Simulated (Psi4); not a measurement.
# B3LYP/6-31G(d) (Cartesian functions) run of C4H5N ((Z)-2-Butenenitrile)

Aim: the vertical singlet–triplet gap of C4H5N ((Z)-2-Butenenitrile) at B3LYP/6-31G* (Cartesian functions), from 2 runs. 

The calculation is run with Psi4 1.11.

2 further runs of the same task are left out: 2 set aside as unsound or not needed. Runs told in other sessions of the task aren't counted.

**Measured values to compare with.**

NIST CCCBDB quotes, for the gas: dipole moment 4.08 D.

The results are compared with them further down.

**1. The molecule**

C4H5N has 10 atoms, charge 0, and is taken as a singlet. SMILES: `C/C=C\C#N`. Geometry: relaxed at PBE0-D4/def2-TZVP.

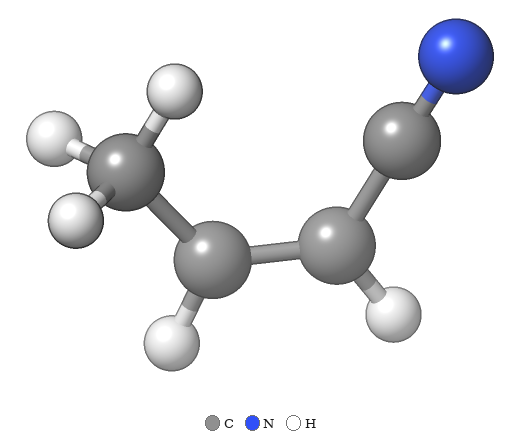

Viewed from a chosen angle; carbon grey, nitrogen blue, hydrogen white.

**2. Energy and forces at B3LYP/6-31G(d) (Cartesian functions)**

The input, run.py:

```python
import numpy as np
from ase.calculators.psi4 import Psi4
from ase import Atoms

atoms = Atoms(['C', 'C', 'C', 'C', 'N', 'H', 'H', 'H', 'H', 'H'], positions=[
    [-0.874350, -0.903410, 0.329390],
    [0.499540, -0.370780, 0.490720],
    [1.000340, 0.703190, -0.123930],
    [0.245920, 1.488860, -1.037750],
    [-0.355550, 2.133460, -1.780250],
    [-1.464900, -0.309790, -0.368830],
    [-0.841030, -1.937140, -0.028320],
    [-1.388710, -0.925420, 1.295110],
    [1.158350, -0.903380, 1.171210],
    [2.020400, 1.024390, 0.052650],
])
calc = Psi4(atoms=atoms, method='b3lyp', basis='6-31G*', memory='2200MB', num_threads=1, charge=0, multiplicity=1, label='calc')
calc.psi4.set_options({'puream': False, 'e_convergence': 1e-09, 'd_convergence': 1e-08, 'scf_type': 'pk', 'dft_radial_points': 99, 'dft_spherical_points': 590})
atoms.calc = calc

forces = atoms.get_forces()
print(f'energy: {atoms.get_potential_energy():.6f} eV')
print('forces / eV A^-1')
print(np.round(forces, 5))
```

Command:

```
$ python run.py
```

calc.dat:

```text
[...]
  Running in c1 symmetry.
[...]
  Nuclear repulsion =  142.540530378907960
[...]
  Multiplicity = 1
[...]
  Nalpha       = 18
  Nbeta        = 18
[...]
    Number of basis functions: 85
[...]
   @RKS iter   1:  -209.84829247651209   -4.55393e-01   9.07862e-03 DIIS/ADIIS
[...]
   @RKS iter  12:  -210.15336926550532   -1.47793e-12   5.22061e-09 DIIS
[...]
    Orbital Energies [Eh]
    ---------------------
    Doubly Occupied:
       1A    -14.330438     2A    -10.230657     3A    -10.229620
       4A    -10.224404     5A    -10.201626     6A     -0.906086
       7A     -0.830137     8A     -0.731595     9A     -0.624710
      10A     -0.516858    11A     -0.488192    12A     -0.437726
      13A     -0.405010    14A     -0.391995    15A     -0.368353
      16A     -0.355384    17A     -0.330572    18A     -0.273488
[...]
  @RKS Final Energy:  -210.15336926550532
   => Energetics <=
    Nuclear Repulsion Energy =            142.5405303789079596
    One-Electron Energy =                -563.9422610486425356
    Two-Electron Energy =                 235.8443928272568257
    DFT Exchange-Correlation Energy =     -24.5960314230275827
    Empirical Dispersion Energy =           0.0000000000000000
    VV10 Nonlocal Energy =                  0.0000000000000000
    Total Energy =                       -210.1533692655053187
[...]
 Multipole Moments:
 ------------------------------------------------------------------------------------
     Multipole            Electronic (a.u.)      Nuclear  (a.u.)        Total (a.u.)
 ------------------------------------------------------------------------------------
 L = 1.  Multiply by 2.5417464519 to convert [e a0] to [Debye]
 Dipole X            :          1.3378661           -0.8290765            0.5087896
 Dipole Y            :          4.3922623           -5.5089214           -1.1166591
 Dipole Z            :         -2.8077789            3.8731559            1.0653769
 Magnitude           :                                                    1.6250607
[...]
  -Total Gradient:
     Atom            X                  Y                   Z
    ------   -----------------  -----------------  -----------------
       1        0.004248672327     0.002576568602    -0.000216026697
       2       -0.002761971741     0.004400940767    -0.004514062744
       3       -0.005295449189    -0.004616671293     0.001339788205
       4       -0.011980678231     0.011090769173    -0.013452220059
       5        0.014750562226    -0.015893275960     0.018274229597
       6        0.001441883698    -0.000675479920     0.001114973679
       7        0.000565162538     0.002346867227     0.000939881528
       8        0.001740688085     0.000166989080    -0.001904561374
       9       -0.000804085413     0.001157722296    -0.001217863701
      10       -0.001906451931    -0.000548735516    -0.000369184060
[...]
```

Standard output:

```text
energy: -5718.564455 eV
forces / eV A^-1
[[-0.21848 -0.13249  0.01111]
 [ 0.14203 -0.22631  0.23212]
 [ 0.2723   0.2374  -0.06889]
 [ 0.61607 -0.57031  0.69174]
 [-0.7585   0.81727 -0.9397 ]
 [-0.07414  0.03473 -0.05733]
 [-0.02906 -0.12068 -0.04833]
 [-0.08951 -0.00859  0.09794]
 [ 0.04135 -0.05953  0.06263]
 [ 0.09803  0.02822  0.01898]]
```

Wall time 14 s (1 thread of AMD EPYC 9R45 (Zen 5), shared host); peak memory 1.5 GiB.

**3. The triplet: the energy at UB3LYP/6-31G(d) (Cartesian functions)**

The input, c4h5n.json:

```json
{
 "schema_name": "qcschema_input",
 "schema_version": 1,
 "molecule": {
  "schema_name": "qcschema_molecule",
  "schema_version": 2,
  "symbols": ["C", "C", "C", "C", "N", "H", "H", "H", "H", "H"],
  "geometry": [-1.65228204, -1.70719748, 0.62245689, 0.94399379, -0.70067265, 0.9273264, 1.89036863, 1.32883651, -0.23419376, 0.46472145, 2.81353764, -1.96106329, -0.67189212, 4.0316551, -3.36418493, -2.7682598, -0.58541826, -0.69698769, -1.58931636, -3.66066407, -0.05351704, -2.62428157, -1.74879035, 2.4474032, 2.18896426, -1.70714079, 2.21326613, 3.81800266, 1.93581654, 0.09949408],
  "molecular_charge": 0,
  "molecular_multiplicity": 3,
  "fix_symmetry": "c1",
  "fix_com": true,
  "fix_orientation": true
 },
 "driver": "energy",
 "model": {
  "method": "b3lyp",
  "basis": "6-31G*"
 },
 "keywords": {
  "reference": "uks",
  "puream": false,
  "e_convergence": 1e-09,
  "d_convergence": 1e-08,
  "scf_type": "pk",
  "dft_radial_points": 99,
  "dft_spherical_points": 590,
  "maxiter": 100,
  "scf_properties": ["MAYER_INDICES", "MULLIKEN_CHARGES", "DIPOLE"]
 }
}
```

Command:

```
$ psi4 --qcschema c4h5n.json -n 1 --memory 2200MB
```

stdout (excerpt; [...] marks lines left out):

```text
[...]
  Running in c1 symmetry.
[...]
  Nuclear repulsion =  142.540530482370741
[...]
  Multiplicity = 3
[...]
  Nalpha       = 19
  Nbeta        = 17
[...]
    Number of basis functions: 85
[...]
   @UKS iter   1:  -209.70880643677376   -3.15907e-01   8.88465e-03 ADIIS/DIIS
[...]
   @UKS iter  16:  -210.01277574613493   -7.38964e-12   9.30918e-09 DIIS
[...]
   @S^2 Observed:                2.015020106E+00
[...]
  @UKS Final Energy:  -210.01277574613493
   => Energetics <=
    Nuclear Repulsion Energy =            142.5405304823707411
    One-Electron Energy =                -563.7281967600683856
    Two-Electron Energy =                 235.8035589781145802
    DFT Exchange-Correlation Energy =     -24.6286684465518668
    Empirical Dispersion Energy =           0.0000000000000000
    VV10 Nonlocal Energy =                  0.0000000000000000
    Total Energy =                       -210.0127757461349347
  UHF NO Occupations:
  HONO-2 :   17  A 1.9952414
  HONO-1 :   18  A 1.0000000
[...]
 Multipole Moments:
 ------------------------------------------------------------------------------------
     Multipole            Electronic (a.u.)      Nuclear  (a.u.)        Total (a.u.)
 ------------------------------------------------------------------------------------
 L = 1.  Multiply by 2.5417464519 to convert [e a0] to [Debye]
 Dipole X            :         -3.6448403            4.2026753            0.5578350
 Dipole Y            :        -33.8004969           32.8624129           -0.9380840
 Dipole Z            :         24.3614884          -23.4124784            0.9490100
 Magnitude           :                                                    1.4463062
[...]
  Mulliken Charges: (a.u.)
   Center  Symbol    Alpha    Beta     Spin     Total
       1     C     3.21256  3.28615 -0.07358 -0.49871
       2     C     3.53199  2.56234  0.96965 -0.09433
       3     C     3.42881  2.68555  0.74325 -0.11436
       4     C     2.78093  2.91231 -0.13139  0.30676
       5     N     3.97264  3.48852  0.48412 -0.46116
       6     H     0.41061  0.41007  0.00054  0.17932
       7     H     0.43697  0.38924  0.04773  0.17379
       8     H     0.43694  0.38928  0.04766  0.17378
       9     H     0.40254  0.45334 -0.05080  0.14413
      10     H     0.38602  0.42320 -0.03718  0.19078
[...]
```

The result, in JSON:

```text
{
 "driver": "energy",
 "model": {
  "method": "b3lyp",
  "basis": "6-31G*"
 },
 "success": true,
 "return_result": -210.01277574613493,
 "properties": {
  "calcinfo_nbasis": 85,
  "calcinfo_nmo": 85,
  "calcinfo_nalpha": 19,
  "calcinfo_nbeta": 17,
  "calcinfo_natom": 10,
  "nuclear_repulsion_energy": 142.54053048237074,
  "return_energy": -210.01277574613493,
  "scf_one_electron_energy": -563.7281967600684,
  "scf_two_electron_energy": 235.80355897811458,
  "scf_xc_energy": -24.628668446551867,
  "scf_dipole_moment": [0.5578349957407553, -0.9380840416553937, 0.9490100467834743],
  "scf_total_energy": -210.01277574613493,
  "scf_iterations": 16
 }
}
```

Run time: 25 s. Hardware: 1 thread of AMD EPYC 9R45 (Zen 5), shared host; peak memory 1.5 GiB.

**4. What came out**

At B3LYP/6-31G* (Cartesian functions):

| quantity | value |
| --- | --- |
| singlet: total energy | -210.15337 Eh |
| singlet: dipole moment | 4.13 D |
| singlet: HOMO energy | -7.44 eV |
| singlet: LUMO energy | -1.15 eV |
| singlet: HOMO–LUMO gap | 6.30 eV |
| singlet: largest force on an atom | 1.458 eV/Å |
| triplet: total energy | -210.01278 Eh |
| triplet: dipole moment | 3.68 D |
| triplet: HOMO energy (highest over α and β) | -3.67 eV |
| triplet: ⟨S²⟩ | 2.015 |
| vertical energy of the triplet above the singlet | 3.826 eV |

What this shows: At this shape the triplet lies 3.83 eV (369 kJ/mol) above the singlet. The largest force (singlet) is 1.46 eV/Å: the shape isn't a stationary point for this species at this level. At B3LYP/6-31G*: Experiment gives 4.08 D for the dipole moment (NIST CCCBDB), so the computed value is 0.05 D (1.2 %) too high. Mulliken charges (triplet) run from -0.50 on C1 to +0.31 on C4; they depend strongly on the basis.
